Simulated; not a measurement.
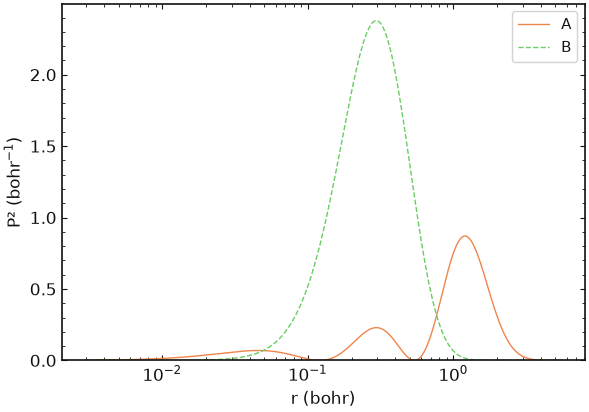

System: the Cl⁺ ion, configuration [He] 2s2 2p5 3s2 3p5 (high spin). Method: scalar-relativistic Kohn-Sham, LDA (Slater exchange, Perdew-Wang correlation), spin-polarised, spherical densities, finite nucleus; computed with the in-house radial solver.

The plot shows the radial probability densities P² of 2p up and 3s up.

**Which curve belongs to which orbital?**

A is 3s up; B is 2p up. 2p up: outer maximum at 0.295 bohr, ⟨r⟩ = 0.394 bohr, 0 nodes, eigenvalue −231.7 eV; 3s up: outer maximum at 1.20 bohr, ⟨r⟩ = 1.41 bohr, 2 nodes, eigenvalue −35.7 eV.

Cost: the run behind this took 0.12 s on one thread (processor not recorded).
